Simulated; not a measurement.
**A convergence test on TePb (Fm-3m): k mesh of the hybrid**

Aim: see how gap, energy and time of TePb (Fm-3m) follow the k mesh of the hybrid.

Calculated with the unnamed code; DFT, HSE06, plane waves, PAW.

### Step 1. Starting point

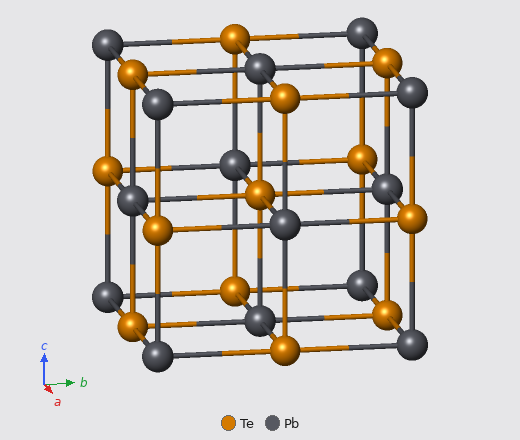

The cell as given, slightly off an axis (tellurium orange, lead dark grey). This picture shows the conventional cell, with its axes. Some periodic images of atoms are drawn too.

The cell and positions come from the Crystallography Open Database and are kept as given unless a step says otherwise. Spin-orbit coupling is left out unless a step names it. The default PAW set here is soft_2. Its files were made with PBE.

### Step 2. k mesh of the hybrid: 2×2×2

input.yaml

```yaml
crystal:
  lattice:
    - [0.0, 3.231, 3.231]
    - [3.231, 0.0, 3.231]
    - [3.231, 3.231, 0.0]
  atoms:
    - { symbol: Te, position: [0.5, 0.5, 0.5] }
    - { symbol: Pb, position: [0.0, 0.0, 0.0] }
kpoints:
  mp_grid: { grid: [2, 2, 2] }
  band_path:
    path:
      - [0.0, 0.0, 0.0]
      - [0.5, 0.0, 0.5]
      - [0.625, 0.25, 0.625]
      - [0.375, 0.375, 0.75]
      - [0.5, 0.5, 0.5]
      - [0.5, 0.25, 0.75]
    npoints: 1
hamiltonian:
  xc: hse06
scf:
  occupations: { method: fixed }
  n_extra_bands: 4
output:
  eigenvalues: true
```

The run is started by

```bash
$ dft run input.yaml --threads 3 --pin off --max-ram 92160MiB --backend cuda --events-out ev --progress --plain --runs-dir out --devices 1 --max-vram 13GiB
```

Numbers of over 12 decimals in the logs are rounded to 6 here.

Output:

```text
scf.n_extra_bands = 4 over 15 filled bands (N_el = 30.0): the run solves 19 bands
exact exchange: scf.exx.singularity resolves to wigner_seitz, which cuts the screened interaction at the faces of the exchange supercell's Wigner-Seitz cell, so that each pair interacts once, at the shortest of its separations (the periodic images that this leaves out come, for a point-like exchange hole, to about 0.034 eV on a filled level). The cut falls within the interaction's reach, and what an exchange supercel [...]
GPUs: using 1 of 1 available (devices: 1).
Engine: dft, x86_64-unknown-linux-gnu
Pseudopotentials: kind: paw
Pseudopotential: Te, paw, valence charge 16, recommended cutoff 420 eV (normal), Te.paw
Pseudopotential: Pb, paw, valence charge 14, recommended cutoff 420 eV (normal), Pb.paw
Functional definition: HSE06
  parameter a = 0.25
  parameter omega = 0.11/bohr
  exchange = pbe_x - a*pbe_x_sr(omega) + a*exact_x_sr(omega)
  correlation = pbe_c
davidson cushion auto → on  (no smearing: the cushion is to keep the highest requested band from converging to the state above it; pin scf.eigensolver.cushion to override)
device memory: the entry about to start is reckoned to put 1.0 GiB on a device that reports 49.9 GiB free (of which the cap on the GPU budget leaves the run 13.0 GiB)
GPU FFT provider: cuFFT
GPU libraries: cuBLAS 13.8.2, cuFFT 12.4.0, cuSOLVER 12.3.4
Crystal: 2 atoms, lattice volume = 67.459 Å³
Basis set: ecut = 420 eV, 1363 PW (Γ)
Bands: 19, of which v1, the nominal top of the filled ones, is band 15 counted from 1 (14 counted from 0)
Symmetry: 48 space group operations
Space group: Fm-3m (ITA 225), of the structure as read, at distance tolerance 4.1e-5 Å
k-points: 3 of 8
Non-local potential: Te, projectors of the file, l = 0: 2, l = 1: 2, l = 2: 2, l = 3: 2
Non-local potential: Pb, projectors of the file, l = 0: 2, l = 1: 2, l = 2: 2, l = 3: 2
PAW form: soft (Blöchl's): semilocal exchange-correlation on the pseudo side does not see the compensation charge
PAW frozen core: Te, regenerated for the run's functional, and the local potential with it (the file was generated under x = pbe(κ = 0.804, μ = 0.219515), c = pbe(β = 0.066725))
PAW frozen core: Pb, regenerated for the run's functional, and the local potential with it (the file was generated under x = pbe(κ = 0.804, μ = 0.219515), c = pbe(β = 0.066725))
PAW one-centre angular grid: Te, 590 points (default); XC on 64 Gauss nodes
PAW one-centre angular grid: Pb, 590 points (default); XC on 64 Gauss nodes
Initial density: superposition of atomic densities (neutral atoms: chi_scale 0, normalization atom), corrected by the library's trained network
Initial wavefunctions: pseudopotential atomic-orbital guess
GPU buffer pool allocated for 32768 grid points (all kernels)
GPU transforms: local potential and band sums: pruned to the plane-wave sphere, on 30×32×32
Functional: x = pbe(κ = 0.804, μ = 0.219515), c = pbe(β = 0.066725), warm-up for x = pbe(κ = 0.804, μ = 0.219515) + 0.25 (exact − pbe) at short range (hse, ω = 0.207870 Å⁻¹), c = pbe(β = 0.066725); HSE06 as pw.x's `hse` composes it (authors' and Libxc's form: `xc: wpbeh`)
SCF iter   1: F=—  HF=-18885.593868 eV  |F-HF|=—  |Δ(HF+E_count)|=         —  Δρ=1.37e-2  dr2=3.05e-1  ethr=1.77e-3  ⟨swp⟩=11.0  Hψ=249  notcnv=0
preconditioner: auto → none  [insulator: Δε(μ)=0.729 eV  Ē_g=14.723 eV  n_scr=14 (ndim 8)  ℏωp=20.2 eV  f_vac=0.014]
iter 2 solved again at ethr=2.91e-5 eV; its pass at ethr=1.02e-3 eV (dr2=8.74e-3 eV) is discarded
SCF iter   2: F=—  HF=-18885.500352 eV  |F-HF|=—  |Δ(HF+E_count)|=   9.35e-2  Δρ=4.03e-3  dr2=9.11e-3  ethr=2.91e-5  ⟨swp⟩=4.0  Hψ=303  notcnv=0  defer=2
SCF iter   3: F=—  HF=-18885.497621 eV  |F-HF|=—  |Δ(HF+E_count)|=   2.73e-3  Δρ=2.07e-3  dr2=1.99e-3  ethr=2.91e-5  ⟨swp⟩=3.3  Hψ=168  notcnv=0
SCF iter   4: F=—  HF=-18885.498132 eV  |F-HF|=—  |Δ(HF+E_count)|=   5.11e-4  Δρ=8.30e-4  dr2=4.39e-4  ethr=6.62e-6  ⟨swp⟩=2.7  Hψ=130  notcnv=0
[...]
Frozen-core exchange: fock
SCF iter   1: F=—  HF=-18893.693016 eV  |F-HF|=—  |Δ(HF+E_count)|=         —  Δρ=4.94e-3  dr2=1.45e-2  ethr=8.30e-7  ⟨swp⟩=7.7  Hψ=299  notcnv=0
preconditioner: auto → none  [insulator: Δε(μ)=1.219 eV  Ē_g=16.637 eV  n_scr=14 (ndim 8)  ℏωp=20.2 eV  f_vac=0.024]
SCF iter   2: F=—  HF=-18893.688121 eV  |F-HF|=—  |Δ(HF+E_count)|=   4.90e-3  Δρ=1.44e-3  dr2=1.29e-3  ethr=8.30e-7  ⟨swp⟩=4.3  Hψ=224  notcnv=0
SCF iter   3: F=—  HF=-18893.692350 eV  |F-HF|=—  |Δ(HF+E_count)|=   4.23e-3  Δρ=7.96e-4  dr2=2.72e-4  ethr=8.30e-7  ⟨swp⟩=4.0  Hψ=189  notcnv=0
SCF iter   4: F=—  HF=-18893.692281 eV  |F-HF|=—  |Δ(HF+E_count)|=   6.90e-5  Δρ=1.10e-4  dr2=8.48e-6  ethr=8.30e-7  ⟨swp⟩=3.0  Hψ=141  notcnv=0
SCF iter   5: F=-18893.692315 eV  HF=-18893.692316 eV  |F-HF|=1.94e-7  |Δ(HF+E_count)|=   3.41e-5  Δρ=4.18e-5  dr2=7.56e-7  ethr=1.68e-8  ⟨swp⟩=4.0  Hψ=194  notcnv=0
SCF 2 stopped early in 5 iterations: F = -18893.692315 eV  dr2 = 7.56e-7
hybrid outer 1: dexx = +4.829e-3 eV, tail = 5.13e-5 eV
GPU FFT provider: cuFFT
GPU libraries: cuBLAS 13.8.2, cuFFT 12.4.0, cuSOLVER 12.3.4
GPU buffer pool allocated for 32768 grid points (all kernels)
GPU transforms: local potential and band sums: pruned to the plane-wave sphere, on 30×32×32
Exchange kernel: α = 0.2500, screened, ω = 0.2079 Å⁻¹, Wigner–Seitz truncation, v(0) = 803.3586 eV·Å³, q-mesh 2×2×2, nearest image of the exchange supercell L = 9.14 Å, pair-density grid 18×18×18, without the augmentation charges, whose exchange is taken in its separable form by FFT convolution over the k-point mesh (sized by the pseudopotential files, 25×25×25 at the most), smooth part of the exact exchange by density-matrix convolution in up to 301.8 MiB of GPU memory as planned if the GPU has room (build and FFT work areas not counted)
Frozen-core exchange: fock
SCF iter   1: F=—  HF=-18893.692230 eV  |F-HF|=—  |Δ(HF+E_count)|=         —  Δρ=3.50e-5  dr2=1.40e-6  ethr=8.55e-7  ⟨swp⟩=2.0  Hψ=126  notcnv=0
preconditioner: auto → none  [insulator: Δε(μ)=1.221 eV  Ē_g=16.618 eV  n_scr=14 (ndim 8)  ℏωp=20.2 eV  f_vac=0.023]
iter 2 solved again at ethr=8.34e-11 eV; its pass at ethr=3.72e-9 eV (dr2=2.50e-8 eV) is discarded
SCF iter   2: F=-18893.692230 eV  HF=-18893.692230 eV  |F-HF|=1.66e-9  |Δ(HF+E_count)|=   5.72e-8  Δρ=9.65e-6  dr2=4.02e-8  ethr=8.34e-11  ⟨swp⟩=3.0  Hψ=335  notcnv=0
SCF 3 converged in 2 iterations: F = -18893.692230 eV  dr2 = 4.02e-8
hybrid outer 2: dexx = +1.423e-7 eV, tail = 1.06e-7 eV, Δε = 2.38e-3 eV (about 2.53e-4 eV left of the loop's levels)
device memory: the entry about to start is reckoned to put 0.4 GiB on a device that reports 49.9 GiB free (of which the cap on the GPU budget leaves the run 13.0 GiB)
NSCF: frozen V_eff on 6 k-points
hybrid SCF converged: 2 outer / 7 inner (+5 warm-up), last move |dexx| = 1.42e-7 eV, tail = 1.06e-7 eV
Stability not checked: this state was not tested for a lower state beside it, because the functional holds exact exchange (a hybrid, or Hartree-Fock), whose exchange loop this test does not read (fock_operator; see scf.lower_state_search)
Free energy (F): -18893.692230 eV
Frozen-core exchange: fock
Harris-Foulkes:  -18893.692230 eV  (|F-HF|=1.66e-9)
Internal energy: -18893.692230 eV  (E = F + TS)
E sigma→0 (E₀):  -18893.692230 eV
Fermi energy:    8.528618 eV
--- Per-component energies (eV) ---
  E_band       = -363.686337
  E_kinetic    = 470.320582
  E_local      = -2392.599936  (includes V_loc(G=0)·N_el)
  E_nonlocal   = 39.195544
  E_hartree    = 1264.048159
  E_xc         = -277.444966
  E_vxc        = -191.427163  (∫ρ·V_xc dr)
  E_exx        = -76.813933  (= α·E_x^exact, valence–valence)
  E_paw        = -15067.628568  (= ΣΔE_a)
  E_vpaw       = -663.637711  (= ΣTr[D̂ρ^β])
  E_aug_tail   = -0.000149  (compensation charges beyond the density's cutoff)
  E_ewald      = -2852.919164
  E_core_change = 0.150202  (= ΣΔE_core)
  E_smearing   = -0.000000  (= −TS)
  E_closure    = -0.000000  (closes the sum)
  Σ components = -18893.692230   (vs F -18893.692230, Δ=-3.64e-12)
--- Band table (eV) ---
  k-point 0: bands = [... 11 lower, 2.5931, 7.0587, 7.0587, 7.0587, 13.2101, 13.2101, 13.2101, 14.9372]
  k-point 1: bands = [... 11 lower, -1.0331, 7.5846, 7.5846, 8.5286, 9.7494, 10.1196, 10.1196, 17.7437]
  k-point 2: bands = [... 11 lower, 0.5167, 3.6047, 5.4602, 5.4602, 12.2674, 14.7759, 14.7759, 16.2048]
```

The job ended after 7.2 s (1 × NVIDIA H100 80GB HBM3 (shared by 6 runs) with 3 threads of AMD EPYC 7R13 (Zen 3), shared host; peak memory 1 GiB; 7.8 s of CPU time).

Reading the cycles: dr2 is the Hartree energy of the density residual (eV), the measure of convergence; HF is the Harris–Foulkes estimate of the energy, which meets the free energy F at convergence.

This step gave:

- gap: 1.221 eV
- valence top at: L
- conduction bottom at: L
- least direct gap: 1.221 eV
- exact-exchange fraction: 0.25

The gap is direct, at (0.500, 0.500, 0.500).

### Step 3. k mesh of the hybrid: 4×4×4

Edit input.yaml of step 2 so:

```diff
@@ -9,3 +9,3 @@
 kpoints:
-  mp_grid: { grid: [2, 2, 2] }
+  mp_grid: { grid: [4, 4, 4] }
   band_path:
```

Output:

```text
[...]
GPUs: using 1 of 1 available (devices: 1).
[...]
GPU FFT provider: cuFFT
GPU libraries: cuBLAS 13.8.2, cuFFT 12.4.0, cuSOLVER 12.3.4
Crystal: 2 atoms, lattice volume = 67.459 Å³
Basis set: ecut = 420 eV, 1363 PW (Γ)
Bands: 19, of which v1, the nominal top of the filled ones, is band 15 counted from 1 (14 counted from 0)
[... 1 set-up line as in the run before ...]
[...]
k-points: 8 of 64
[...]
E sigma→0 (E₀):  -18895.288631 eV
Fermi energy:    8.445074 eV
[...]
--- Band table (eV; the first three rows and the last of 8) ---
  k-point 0: bands = [... 11 lower, 2.5547, 6.8575, 6.8575, 6.8575, 13.1802, 13.1802, 13.1802, 14.8176]
  k-point 1: bands = [... 11 lower, 0.8521, 7.0345, 7.0345, 7.7378, 11.0220, 11.3508, 11.3508, 14.9918]
  k-point 2: bands = [... 11 lower, -0.9591, 7.3315, 7.3315, 8.4451, 9.5635, 10.0736, 10.0736, 17.5550]
  k-point 7: bands = [... 11 lower, -0.2244, 4.1605, 4.1605, 7.9742, 10.5501, 14.2922, 14.2922, 16.0705]
[key lines of the parts left out:]
Free energy (F): -18895.288631 eV
```

Elapsed: 11 s, on 1 × NVIDIA H100 80GB HBM3 (shared by 6 runs) with 3 threads; peak memory 1.1 GiB.

This step gave:

| Item | Value |
| --- | --- |
| gap | 1.118 eV |
| valence top at | L |
| conduction bottom at | L |
| least direct gap | 1.118 eV |

The gap is 1.118 eV, −0.102 eV from the run before at this level.

### Step 4. k mesh of the hybrid: 6×6×6

Edit input.yaml of step 3 so:

```diff
@@ -9,3 +9,3 @@
 kpoints:
-  mp_grid: { grid: [4, 4, 4] }
+  mp_grid: { grid: [6, 6, 6] }
   band_path:
```

Output:

```text
[...]
GPUs: using 1 of 1 available (devices: 1).
[...]
GPU FFT provider: cuFFT
GPU libraries: cuBLAS 13.8.2, cuFFT 12.4.0, cuSOLVER 12.3.4
Crystal: 2 atoms, lattice volume = 67.459 Å³
Basis set: ecut = 420 eV, 1363 PW (Γ)
Bands: 19, of which v1, the nominal top of the filled ones, is band 15 counted from 1 (14 counted from 0)
[... 1 set-up line as in the run before ...]
[...]
k-points: 16 of 216
[...]
E sigma→0 (E₀):  -18895.297118 eV
Fermi energy:    8.453177 eV
[...]
--- Band table (eV; the first three rows and the last of 16) ---
  k-point 0: bands = [... 11 lower, 2.5577, 6.8565, 6.8565, 6.8565, 13.1834, 13.1834, 13.1834, 14.8197]
  k-point 1: bands = [... 11 lower, 1.6667, 6.9351, 6.9351, 7.3633, 11.8750, 12.1184, 12.1184, 14.6774]
  k-point 2: bands = [... 11 lower, 0.0290, 7.1615, 7.1615, 8.0642, 10.3132, 10.6952, 10.6952, 15.6943]
  k-point 15: bands = [... 11 lower, -0.0378, 3.7403, 4.6544, 7.0161, 11.7440, 13.2727, 15.1960, 15.2744]
[key lines of the parts left out:]
Free energy (F): -18895.297118 eV
```

Elapsed: 14 s, on 1 × NVIDIA H100 80GB HBM3 (shared by 6 runs) with 3 threads; peak memory 1.3 GiB; 26 s of CPU time.

Numbers from this step:

* gap: 1.115 eV
* valence top at: L
* conduction bottom at: L
* least direct gap: 1.115 eV

The gap is 1.115 eV, −0.004 eV from the run before at this level.

### Step 5. The series

Differences are against the last row; a negative gap means that bands overlap, and a run with a band path holds that path's time. Times are wall times on 1 × NVIDIA H100 80GB HBM3 (shared by 6 runs) with 3 threads of AMD EPYC 7R13 (Zen 3), shared host, good to a factor of about two.

```
k mesh of the hybrid  gap (eV)  direct gap (eV)  gap error (eV)  energy error (meV/atom)  irreducible k   time
               2×2×2     1.221            1.221          +0.106                   +802.4              3  7.2 s
               4×4×4     1.118            1.118          +0.004                     +4.2              8   11 s
               6×6×6     1.115            1.115          +0.000                     +0.0             16   14 s
```

### Step 6. Summary of results

- 2×2×2: 1.221 eV
- 4×4×4: 1.118 eV
- 6×6×6: 1.115 eV

The gap holds to 0.02 eV from 4×4×4 on. At 2×2×2 the gap is off by +0.106 eV and the energy by +802 meV/atom. The gap is read over the mesh and added points near the edges, so meshes differ mainly through the density and, for a hybrid, the exchange operator.

[Paths, hosts, dates, memory and timing lines, banners, echoed tables and standing remarks are left out of the program output.]

[Logs are printed without paths, hosts, clocks, repeated set-up lines and the standing remarks that a program may print on its own settings, such as how far it seeks lower states.]

[Runs of the session that timed out or met a known fault of the program may be left out.]

[Cells called generated may have been cut or substituted from an entry of the Crystallography Open Database or the Materials Project.]

[Hosts, paths, dates, database ids (printed as entryN), source tags and the programs' standing remarks are cut or masked in the printed files.]
